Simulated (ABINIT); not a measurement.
Au2S (Pn-3m), treated twice.

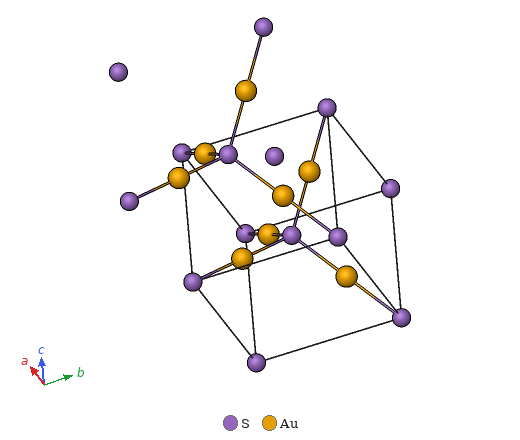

The structure (sulfur purple, gold orange). Bonds to atoms that aren't drawn are left out. 2×1×1 cells are drawn. Some periodic images of atoms are drawn too.

```xyz
6
Lattice="5.2740 0.0000 0.0000 0.0000 5.2740 0.0000 0.0000 0.0000 5.2740" Properties=species:S:1:pos:R:3 pbc="T T T"
S     0.0000    0.0000    0.0000
S     2.6370    2.6370    2.6370
Au    1.3185    1.3185    3.9555
Au    3.9555    1.3185    1.3185
Au    1.3185    3.9555    1.3185
Au    3.9555    3.9555    3.9555
```

The cell and positions are those that the Materials Project relaxed with its own functionals (PBE, PBE+U or r2SCAN), kept fixed. Spin-orbit coupling is left out unless a run names it.

The first (ABINIT, G0W0 on LDA, norm-conserving files, 2×2×2 mesh, 222 bands, screening to 130.6 eV, Godby-Needs plasmon pole) moved the gap on the mesh from 1.99 eV to 2.51 eV.

Question: What gap does the second give (ABINIT, evGW on LDA, norm-conserving files, 2×2×2 mesh, 222 bands, screening to 130.6 eV, Godby-Needs plasmon pole, carried to self-consistency)?

2.79 eV, that is +0.27 eV from the first. Updating W too weakens the screening and widens the gap further.

The 2×2×2 mesh is coarse for this cell, which bears on the long-range parts of exchange and screening.

In the updated screening the q = 0 part is built from Kohn-Sham bands under a rigid shift, the other q from the quasiparticle levels.

Wall times in the study that this comes from, which may hold more runs than are used here (ABINIT, LDA, Au2S, 6 atoms, cutoff 28 Ha), on shared hosts:

| run | k-mesh | bands | screening cutoff | frequencies | hardware | runs | wall time |
| --- | --- | --- | --- | --- | --- | --- | --- |
| SCF | 4×4×4 | – | – | – | 8 MPI ranks of Intel Xeon Platinum 8488C (Sapphire Rapids) | 1 | 29 s |
| states at fixed density | 2×2×2 | 244 | – | – | 4 MPI ranks × 2 threads of Intel Xeon Platinum 8488C (Sapphire Rapids) | 1 | 61 s |
| screening | 2×2×2 | 222 | 4.8 Ha | plasmon pole | 8 MPI ranks of Intel Xeon Platinum 8488C (Sapphire Rapids) | 1 | 47 s |
| G0W0 self-energy | 2×2×2 | 222 | 4.8 Ha | plasmon pole | 8 MPI ranks of Intel Xeon Platinum 8488C (Sapphire Rapids) | 1 | 7.1 s |
| screening, one cycle | 2×2×2 | 222 | 4.8 Ha | plasmon pole | 8 MPI ranks of Intel Xeon Platinum 8488C (Sapphire Rapids) | 6 | 14 to 35 s each |
| evGW self-energy, one cycle | 2×2×2 | 222 | 4.8 Ha | plasmon pole | 8 MPI ranks of Intel Xeon Platinum 8488C (Sapphire Rapids) | 3 | 3.2 min each |

Each time is that of one step. Some steps read the files of earlier runs, which need not all be listed here.

[Paths, hosts, dates, memory and timing lines, banners, echoed tables and standing remarks are left out of the program output.]

[Logs are printed without paths, hosts, clocks, repeated set-up lines and the standing remarks that a program may print on its own settings, such as how far it seeks lower states.]

[Runs of the session that timed out or met a known fault of the program may be left out.]

[Hosts, paths, dates, database ids (printed as entryN), source tags and the programs' standing remarks are cut or masked in the printed files.]

[G0W0 gaps are taken among the corrected bands and points alone; a level outside them can change the order at an edge.]

[Where the unnamed code stands beside ABINIT at settings called matched, ABINIT's density can come from a denser mesh and the files from another edition; pairs whose starting gaps differed by over 0.03 eV were left out, so agreement reads better than it is.]
